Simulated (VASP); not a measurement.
# SnSe: structure and properties in VASP

Aim: relax SnSe with PBE, compute its properties on that cell and hold them against experiment. The steps: relaxing cell and atoms (PBE), second relaxation, single point with fields (PBE), band structure (PBE), total and projected DOS (PBE), vibrations at Γ (PBE), volume scan with PBE, fit for PBE, optical spectrum (PBE), core-level energies (PBE), bands along the symmetry lines (PBE + SOC) and band structure (HSE06). The start is a cell from a database of measured crystal structures.

Program: VASP 6.6.1. Level of theory: PBE; plane waves and PAW (Sn_d, Se), in the first sound run; inputs show where later runs differ. Results are calculated unless marked as measured.

The experiments to compare with:

For SnSe, orthorhombic Pnma layered (bulk crystal, 295 K), “Direct observation of double valence-band extrema and anisotropic effective masses of the thermoelectric material SnSe” (2017, arxiv:1712.09198) quotes earlier work: lattice constant a (a (layer stacking direction)) 11.501 Å [literature structure used as calculation input; not this paper's sample]; lattice constant b 4.153 Å [literature structure used as calculation input; not this paper's sample]; lattice constant c 4.445 Å [literature structure used as calculation input; not this paper's sample].

For SnSe, orthorhombic Pnma layered (pristine undoped p-type crystal polished to about 20 um, 295 K), “Giant Room‐Temperature Power Factor in p‐Type Thermoelectric SnSe under High Pressure” (2022, pmc:9284162) gives, by near-infrared absorption spectroscopy: band gap (indirect optical gap from absorption edge) 0.83 eV [indirect gap from room-temperature absorption edge of a polished piece about 20 µm thick].

For SnSe, GeS-type orthorhombic (Phase I) (CVT-grown SnSe in DAC, Daphne 7373 medium, 300 K), “Topological Dirac line nodes and superconductivity coexist in SnSe at high pressure” (2016, arxiv:1608.06763) gives, by EOS fit to synchrotron XRD P-V data: bulk modulus (B0, third-order Birch-Murnaghan) 39.8 GPa [equation-of-state fit parameter, correlated with B' and V0; no uncertainty given].

This is a report of a sequence of runs, with most program output left out.

The database entry behind the starting cell differs from later determinations by our own check (an axis about 0.9 % long against later determinations), so it need not match the best structure at ambient conditions.

## 1. The starting structure

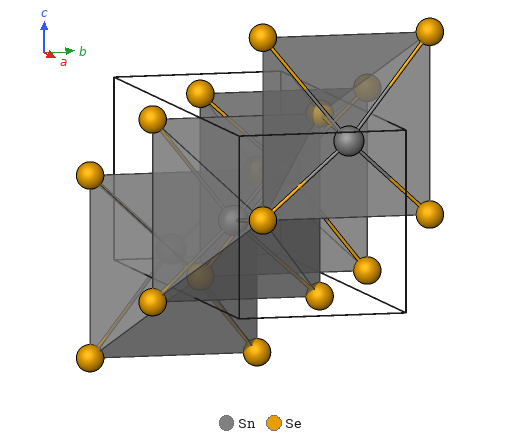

The cell as given, slightly off an axis (tin grey, selenium orange). Some periodic images of atoms are drawn too.

Coordinates:

```cif
data_structure
_symmetry_space_group_name_H-M 'P 1'
_symmetry_Int_Tables_number 1
_cell_length_a 11.4200
_cell_length_b 4.1900
_cell_length_c 4.4600
_cell_angle_alpha 90.000
_cell_angle_beta 90.000
_cell_angle_gamma 90.000
_cell_volume 213.41
loop_
_atom_site_label
_atom_site_type_symbol
_atom_site_fract_x
_atom_site_fract_y
_atom_site_fract_z
_atom_site_occupancy
Sn1 Sn 0.12300 0.25000 0.09100 1
Sn2 Sn 0.37700 0.75000 0.59100 1
Sn3 Sn 0.62300 0.25000 0.40900 1
Sn4 Sn 0.87700 0.75000 0.90900 1
Se5 Se 0.35700 0.25000 0.01600 1
Se6 Se 0.14300 0.75000 0.51600 1
Se7 Se 0.85700 0.25000 0.48400 1
Se8 Se 0.64300 0.75000 0.98400 1
```

## 2. Relaxing cell and atoms (PBE)

The start need not lie at this functional's minimum. ISIF = 3 frees volume, shape and positions, and EDIFFG sets the threshold on forces and stress at which the search stops. PBE, the usual starting point, adds the gradient of the density.

INCAR

```
SYSTEM = SnSe
PREC = Accurate
ENCUT = 400
EDIFF = 1E-06
NELM = 100
ISMEAR = 0
SIGMA = 0.05
LREAL = .FALSE.
ALGO = Normal
GGA = PE
NBANDS = 49
LORBIT = 11
LWAVE = .FALSE.
LCHARG = .FALSE.
KPAR = 4
IBRION = 2
NSW = 60
ISIF = 3
EDIFFG = -0.01
```

POSCAR

```
SnSe
1.0
   11.4200000000      0.0000000000      0.0000000000
    0.0000000000      4.1900000000      0.0000000000
    0.0000000000      0.0000000000      4.4600000000
Sn Se
4 4
Direct
    0.1230000000      0.2500000000      0.0910000000
    0.3770000000      0.7500000000      0.5910000000
    0.6230000000      0.2500000000      0.4090000000
    0.8770000000      0.7500000000      0.9090000000
    0.3570000000      0.2500000000      0.0160000000
    0.1430000000      0.7500000000      0.5160000000
    0.8570000000      0.2500000000      0.4840000000
    0.6430000000      0.7500000000      0.9840000000
```

KPOINTS

```
Automatic mesh
0
Gamma
3 6 6
0 0 0
```

The projector-augmented-wave data sets are Sn_d and Se (PBE family, release 64).

Started as:

```console
mpirun -np 4 vasp_std
```

The job ended after 28 min (4 MPI ranks of AMD EPYC 7R43, shared host; peak memory 1.4 GiB).

The gap is read on the k-mesh alone, so it is an upper bound where the band edges lie off the mesh. The bonds form layers, held to each other by dispersion, which PBE lacks, so the spacing between them is unreliable. The run keeps the 8 symmetry operations of its start, so it cannot find a distortion of lower symmetry.

Step by step (22 of 31):

| step | energy less that of the first step (eV) | largest force (eV/Å) | pressure (GPa) | volume (Å³) |
| --- | --- | --- | --- | --- |
| 1 | 0.0000 | 0.3270 | 2.40 | 213.41 |
| 2 | -0.0766 | 0.2172 | -0.93 | 225.94 |
| 4 | -0.0960 | 0.0751 | 0.05 | 222.10 |
| 5 | -0.0980 | 0.0702 | 0.18 | 222.09 |
| 7 | -0.1026 | 0.0275 | -0.10 | 224.90 |
| 8 | -0.1036 | 0.0231 | 0.08 | 224.68 |
| 10 | -0.1045 | 0.0198 | 0.03 | 225.23 |
| 11 | -0.1047 | 0.0164 | -0.01 | 225.74 |
| 12 | -0.1051 | 0.0243 | -0.02 | 225.88 |
| 14 | -0.1056 | 0.0261 | -0.01 | 225.83 |
| 15 | -0.1066 | 0.0181 | 0.06 | 225.42 |
| 17 | -0.1069 | 0.0228 | 0.16 | 225.01 |
| 18 | -0.1071 | 0.0212 | 0.13 | 225.07 |
| 20 | -0.1079 | 0.0168 | -0.01 | 225.61 |
| 21 | -0.1079 | 0.0226 | -0.05 | 225.74 |
| 22 | -0.1081 | 0.0195 | -0.03 | 225.69 |
| 24 | -0.1084 | 0.0110 | -0.01 | 225.60 |
| 25 | -0.1085 | 0.0108 | -0.02 | 225.72 |
| 27 | -0.1086 | 0.0150 | 0.00 | 225.61 |
| 28 | -0.1086 | 0.0184 | 0.04 | 225.45 |
| 30 | -0.1089 | 0.0137 | 0.03 | 225.46 |
| 31 | -0.1091 | 0.0082 | 0.02 | 225.48 |

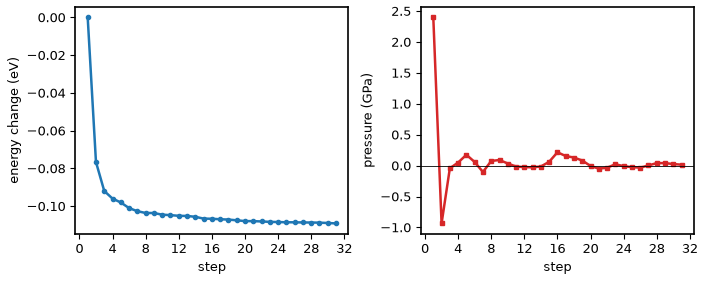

Energy and pressure along the relaxation.

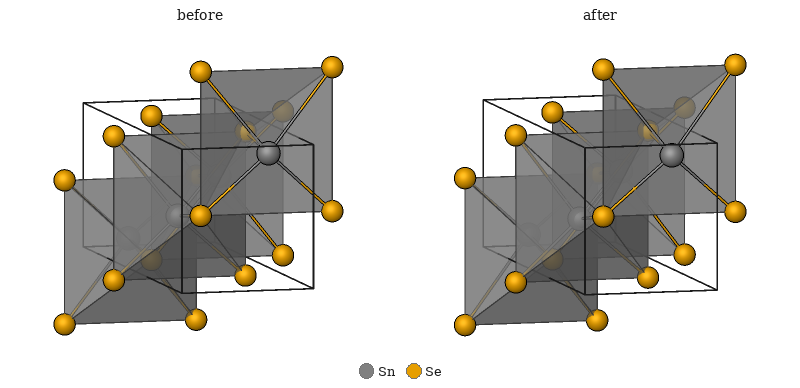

The structure before and after the relaxation, drawn at the same scale.

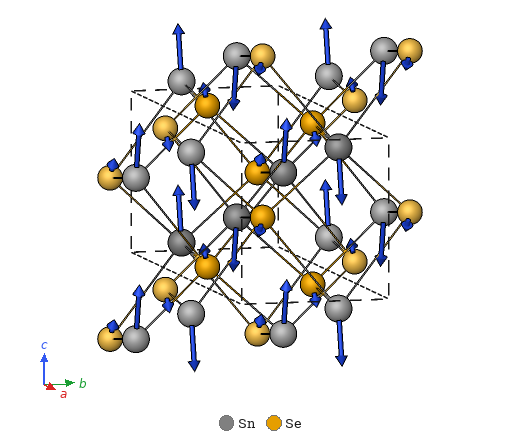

Displacements in the relaxation, exaggerated, measured against the changing cell; the longest in the cell stands for 0.11 Å. Some periodic images of atoms are drawn too.

| conventional cell, symmetrised | before | after | change |
| --- | --- | --- | --- |
| a (Å) | 11.420 | 11.771 | +3.1 % |
| b (Å) | 4.190 | 4.208 | +0.4 % |
| c (Å) | 4.460 | 4.552 | +2.1 % |
| volume (Å³/atom) | 26.68 | 28.19 | +5.7 % |

The atoms that moved most (Å, as changes of fractional coordinates times the final cell):

| atom | dx | dy | dz | length |
| --- | --- | --- | --- | --- |
| Sn2 | 0.026 | 0.000 | 0.106 | 0.109 |
| Sn1 | -0.026 | 0.000 | 0.106 | 0.109 |
| Sn4 | 0.026 | 0.000 | -0.106 | 0.109 |
| Sn3 | -0.026 | 0.000 | -0.106 | 0.109 |
| Se6 | 0.023 | 0.000 | 0.031 | 0.039 |
| Se7 | -0.023 | 0.000 | -0.031 | 0.039 |
| Se5 | -0.023 | 0.000 | 0.031 | 0.039 |
| Se8 | 0.023 | 0.000 | -0.031 | 0.039 |

Final coordinates:

```
Sn Se
1.0
    11.77056    0.00000    0.00000
     0.00000    4.20844    0.00000
     0.00000    0.00000    4.55189
Sn Se
4 4
Direct
  0.12083 0.25000 0.11438
  0.37917 0.75000 0.61438
  0.62083 0.25000 0.38562
  0.87917 0.75000 0.88562
  0.35503 0.25000 0.02289
  0.14497 0.75000 0.52289
  0.85503 0.25000 0.47711
  0.64497 0.75000 0.97711
```

This step gave:

| Item | Value |
| --- | --- |
| electrons | 80 |
| bands | 49 |
| irreducible k-points | 32 |
| symmetry operations | 8 |
| free energy (TOTEN) | -32.88 eV |
| Fermi energy | 5.134 eV |
| pressure | 0.01564 GPa |
| metallic | no |
| valence top at k | 0, 0, 0.3333 |
| conduction bottom at k | 0, 0.3333, 0 |
| least direct gap at k | 0, 0.3333, 0 |
| SCF cycles over all ionic steps | 205 |
| gap on the k-mesh | 0.6183 eV |
| least direct gap on the k-mesh | 0.8462 eV |

It ends with a largest force of 0.008 eV/Å and a pressure of 0.02 GPa. The volume lies +5.7 % from that of the database's start.

## 3. Second relaxation

A relaxation keeps the plane waves of the cell it began with, so it is repeated from the new cell, on a basis made for it.

INCAR is that of step 2.

POSCAR

```
SnSe
1.0
   11.7705572083      0.0000000000      0.0000000000
    0.0000000000      4.2084441490      0.0000000000
    0.0000000000      0.0000000000      4.5518885864
Sn Se
4 4
Direct
    0.1208318900      0.2500000000      0.1143766149
    0.3791681100      0.7500000000      0.6143766149
    0.6208318900      0.2500000000      0.3856233851
    0.8791681100      0.7500000000      0.8856233851
    0.3550258800      0.2500000000      0.0228914669
    0.1449741200      0.7500000000      0.5228914669
    0.8550258800      0.2500000000      0.4771085331
    0.6449741200      0.7500000000      0.9771085331
```

KPOINTS is that of step 2.

Started as:

```console
mpirun -np 4 vasp_std
```

Elapsed: 5.6 min, on 4 MPI ranks; peak memory 1.4 GiB; 22 min of CPU time.

Relaxation path:

| step | energy less that of the first step (eV) | largest force (eV/Å) | pressure (GPa) | volume (Å³) |
| --- | --- | --- | --- | --- |
| 1 | 0.0000 | 0.0085 | 0.05 | 225.48 |
| 2 | -0.0001 | 0.0105 | 0.01 | 225.77 |
| 3 | -0.0001 | 0.0131 | -0.02 | 225.88 |
| 4 | -0.0001 | 0.0131 | -0.01 | 225.83 |
| 5 | -0.0001 | 0.0103 | -0.01 | 225.90 |
| 6 | -0.0002 | 0.0065 | -0.01 | 226.08 |

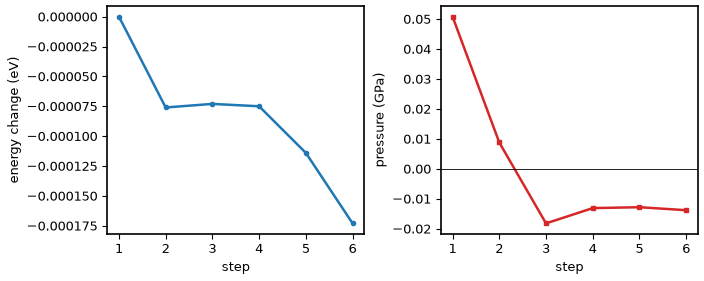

Energy and pressure along the relaxation.

| conventional cell, symmetrised | before | after | change |
| --- | --- | --- | --- |
| a (Å) | 11.771 | 11.783 | +0.1 % |
| b (Å) | 4.208 | 4.210 | +0.0 % |
| c (Å) | 4.552 | 4.557 | +0.1 % |
| volume (Å³/atom) | 28.19 | 28.26 | +0.3 % |

The relaxed structure:

```
Sn Se
1.0
    11.78337    0.00000    0.00000
     0.00000    4.20982    0.00000
     0.00000    0.00000    4.55744
Sn Se
4 4
Direct
  0.12110 0.25000 0.11436
  0.37890 0.75000 0.61436
  0.62110 0.25000 0.38564
  0.87890 0.75000 0.88564
  0.35491 0.25000 0.02318
  0.14509 0.75000 0.52318
  0.85491 0.25000 0.47682
  0.64509 0.75000 0.97682
```

This step gave:

```
free energy (TOTEN)             : -32.89 eV
Fermi energy                    : 5.094 eV
pressure                        : -0.01384 GPa
SCF cycles over all ionic steps : 41
gap on the k-mesh               : 0.6222 eV
least direct gap on the k-mesh  : 0.8526 eV
```

It ends with a largest force of 0.007 eV/Å and a pressure of -0.01 GPa.

## 4. Single point with fields (PBE)

The relaxed cell gets a fresh self-consistent run, on a basis set for its own volume, to fix the density and to check the remaining stress.

INCAR: that of step 3 with these lines changed.

```diff
@@ -13,7 +13,5 @@
 LWAVE = .FALSE.
-LCHARG = .FALSE.
-KPAR = 4
-IBRION = 2
-NSW = 60
-ISIF = 3
-EDIFFG = -0.01
+LCHARG = .TRUE.
+ISIF = 2
+LELF = .TRUE.
+LVHAR = .TRUE.
```

POSCAR

```
SnSe
1.0
   11.7833702455      0.0000000000      0.0000000000
    0.0000000000      4.2098228074      0.0000000000
    0.0000000000      0.0000000000      4.5574418233
Sn Se
4 4
Direct
    0.1211042411      0.2500000000      0.1143565920
    0.3788957589      0.7500000000      0.6143565920
    0.6211042411      0.2500000000      0.3856434080
    0.8788957589      0.7500000000      0.8856434080
    0.3549099426      0.2500000000      0.0231832768
    0.1450900574      0.7500000000      0.5231832768
    0.8549099426      0.2500000000      0.4768167232
    0.6450900574      0.7500000000      0.9768167232
```

KPOINTS is that of step 3.

Started as:

```console
mpirun -np 4 vasp_std
```

Run time: 2 min. Hardware: 4 MPI ranks; peak memory 0.67 GiB.

This step gave:

* SCF cycles: 13
* bands: 52
* Fermi energy: 5.037 eV
* pressure: -0.02955 GPa

Valence electrons inside each PAW sphere by angular momentum. Sphere charges, by row:

| atom | s (e) | p (e) | d (e) | tot (e) |
| --- | --- | --- | --- | --- |
| Sn1 | 1.351 | 0.727 | 9.986 | 12.06 |
| Sn2 | 1.351 | 0.727 | 9.986 | 12.06 |
| Sn3 | 1.351 | 0.727 | 9.986 | 12.06 |
| Sn4 | 1.351 | 0.727 | 9.986 | 12.06 |
| Se5 | 1.472 | 2.314 | 0.022 | 3.808 |
| Se6 | 1.472 | 2.314 | 0.022 | 3.808 |
| Se7 | 1.472 | 2.314 | 0.022 | 3.808 |
| Se8 | 1.472 | 2.314 | 0.022 | 3.808 |

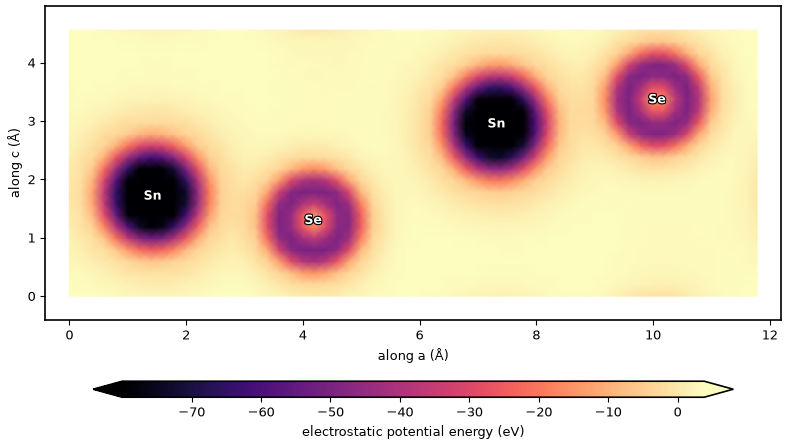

Electrostatic potential energy in the ac plane at fractional y = 0.250, with atoms of Sn and Se within 0.2 Å of it. With pseudopotentials it is smooth inside the atoms' cores, unlike the true potential. The map starts off the cell's origin, so that atoms lie inside it.

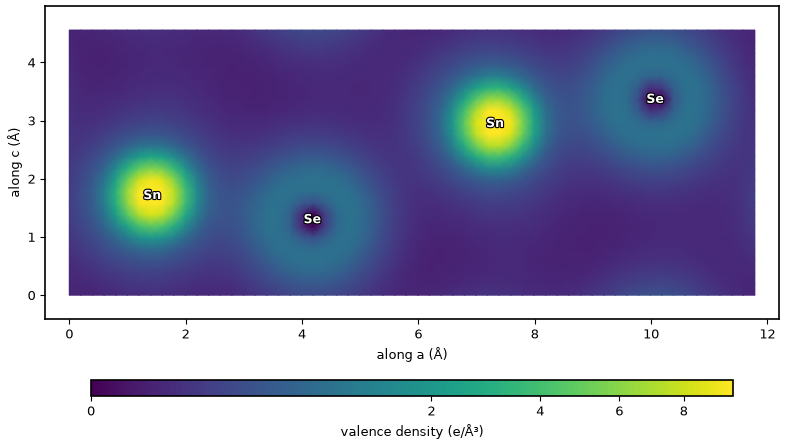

Valence density in the ac plane at fractional y = 0.250, with atoms of Sn and Se within 0.2 Å of it. It is the smooth field of the valence electrons, not physical close to the nuclei. The map starts off the cell's origin, so that atoms lie inside it. The colour scale is stretched toward low values.

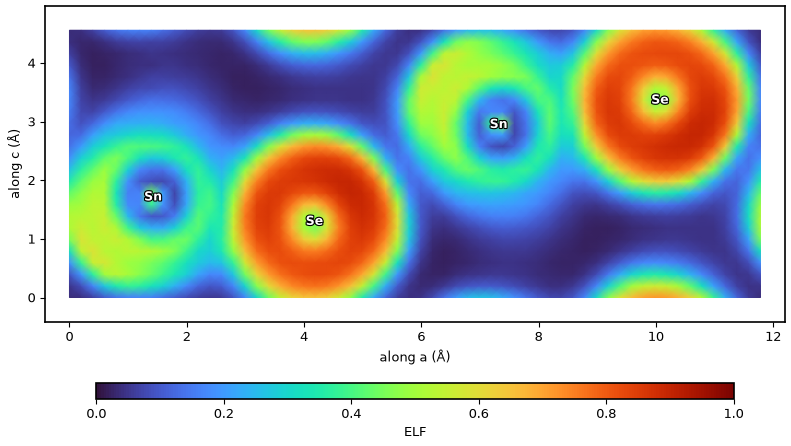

ELF in the ac plane at fractional y = 0.250, with atoms of Sn and Se within 0.2 Å of it. It is the smooth field of the valence electrons, not physical close to the nuclei. The map starts off the cell's origin, so that atoms lie inside it.

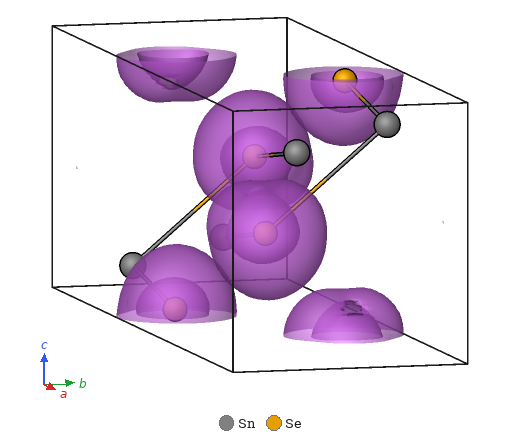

Surface of ELF = 0.82.

In this run the pressure is -0.03 GPa, small enough to go on.

## 5. Band structure (PBE)

Levels along the symmetry lines show where the bands peak and cross; KPOINTS_OPT computes them in the converged potential.

INCAR

```
SYSTEM = SnSe
PREC = Accurate
ENCUT = 400
EDIFF = 1E-06
NELM = 100
ISMEAR = 0
SIGMA = 0.05
LREAL = .FALSE.
ALGO = Normal
GGA = PE
NBANDS = 61
LORBIT = 11
LWAVE = .FALSE.
LCHARG = .FALSE.
KPAR = 4
```

POSCAR is that of step 4.

KPOINTS is that of step 4.

KPOINTS_OPT

```
Line mode
12
Line-mode
Reciprocal
  0.00000000   0.00000000   0.00000000 GAMMA
  0.00000000   0.50000000   0.00000000 X

  0.00000000   0.50000000   0.00000000 X
  0.00000000   0.50000000   0.50000000 S

  0.00000000   0.50000000   0.50000000 S
  0.00000000   0.00000000   0.50000000 Y

  0.00000000   0.00000000   0.50000000 Y
  0.00000000   0.00000000   0.00000000 GAMMA

  0.00000000   0.00000000   0.00000000 GAMMA
  0.50000000   0.00000000   0.00000000 Z

  0.50000000   0.00000000   0.00000000 Z
  0.50000000   0.50000000   0.00000000 U

  0.50000000   0.50000000   0.00000000 U
  0.50000000   0.50000000   0.50000000 R

  0.50000000   0.50000000   0.50000000 R
  0.50000000   0.00000000   0.50000000 T

  0.50000000   0.00000000   0.50000000 T
  0.50000000   0.00000000   0.00000000 Z

  0.00000000   0.00000000   0.50000000 Y
  0.50000000   0.00000000   0.50000000 T

  0.50000000   0.50000000   0.00000000 U
  0.00000000   0.50000000   0.00000000 X

  0.00000000   0.50000000   0.50000000 S
  0.50000000   0.50000000   0.50000000 R
```

Started as:

```console
mpirun -np 4 vasp_std
```

Elapsed: 8.8 min, on 4 MPI ranks; peak memory 2 GiB; 34 min of CPU time.

Spin-orbit coupling is off here; with elements this heavy it splits and shifts levels by tenths of an eV or more.

Numbers from this step:

| Quantity | Value |
| --- | --- |
| bands | 61 |
| Fermi energy | 5.033 eV |
| pressure | -0.02845 GPa |
| least gap on mesh and path | 0.6222 eV |
| least direct gap on mesh and path | 0.8526 eV |

The electronic bands at the labelled points (eV, zero at the valence-band top; v1 is the highest filled band, c1 the lowest empty one):

| point | v4 | v3 | v2 | v1 | c1 | c2 | c3 | c4 |
| --- | --- | --- | --- | --- | --- | --- | --- | --- |
| Γ | -1.48 | -1.13 | -0.64 | -0.45 | 0.80 | 2.78 | 2.97 | 3.02 |
| X | -0.90 | -0.90 | -0.81 | -0.81 | 1.12 | 1.12 | 1.23 | 1.23 |
| S | -2.12 | -2.12 | -1.29 | -1.29 | 2.62 | 2.62 | 3.03 | 3.03 |
| Y | -0.75 | -0.75 | -0.23 | -0.23 | 1.26 | 1.26 | 1.63 | 1.63 |
| Γ | -1.48 | -1.13 | -0.64 | -0.45 | 0.80 | 2.78 | 2.97 | 3.02 |
| Z | -1.71 | -1.71 | -0.49 | -0.49 | 2.50 | 2.50 | 2.68 | 2.68 |
| U | -0.97 | -0.97 | -0.97 | -0.97 | 1.41 | 1.41 | 1.41 | 1.41 |
| R | -1.45 | -1.45 | -1.45 | -1.45 | 2.54 | 2.54 | 2.54 | 2.54 |
| T | -0.45 | -0.45 | -0.26 | -0.26 | 1.25 | 1.25 | 1.68 | 1.68 |
| Z | -1.71 | -1.71 | -0.49 | -0.49 | 2.50 | 2.50 | 2.68 | 2.68 |
| jump to Y | -0.75 | -0.75 | -0.23 | -0.23 | 1.26 | 1.26 | 1.63 | 1.63 |
| T | -0.45 | -0.45 | -0.26 | -0.26 | 1.25 | 1.25 | 1.68 | 1.68 |
| jump to U | -0.97 | -0.97 | -0.97 | -0.97 | 1.41 | 1.41 | 1.41 | 1.41 |
| X | -0.90 | -0.90 | -0.81 | -0.81 | 1.12 | 1.12 | 1.23 | 1.23 |
| jump to S | -2.12 | -2.12 | -1.29 | -1.29 | 2.62 | 2.62 | 3.03 | 3.03 |
| R | -1.45 | -1.45 | -1.45 | -1.45 | 2.54 | 2.54 | 2.54 | 2.54 |

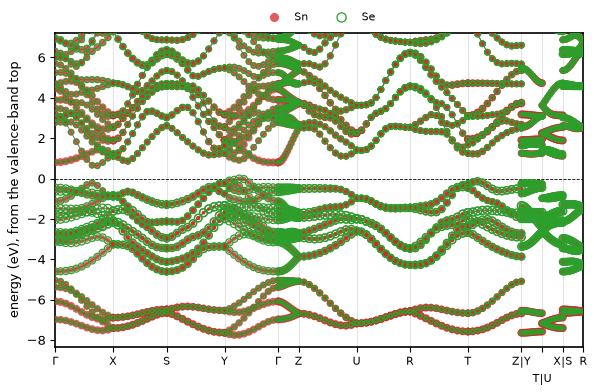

Electronic bands along the path; dots are coloured as in the legend, and their area grows with the weight.

The path finds the gap of the mesh within 0.02 eV, so the mesh comes close to both band edges.

[end of part 1 of 3]

[Lines on the potential files, build, host, timing and source positions are cut from VASP's logs without a mark.]

[Logs are printed without paths, hosts, clocks, repeated set-up lines and the standing remarks that a program may print on its own settings, such as how far it seeks lower states.]

[Hosts, paths, dates, database ids (printed as entryN), source tags and the programs' standing remarks are cut or masked in the printed files.]

[A measured line is paired with the nearest computed mode of its activity, which favours agreement.]

[In band tables of VASP the shares of atoms and orbitals are scaled to a sum of 1 inside the atoms' spheres.]
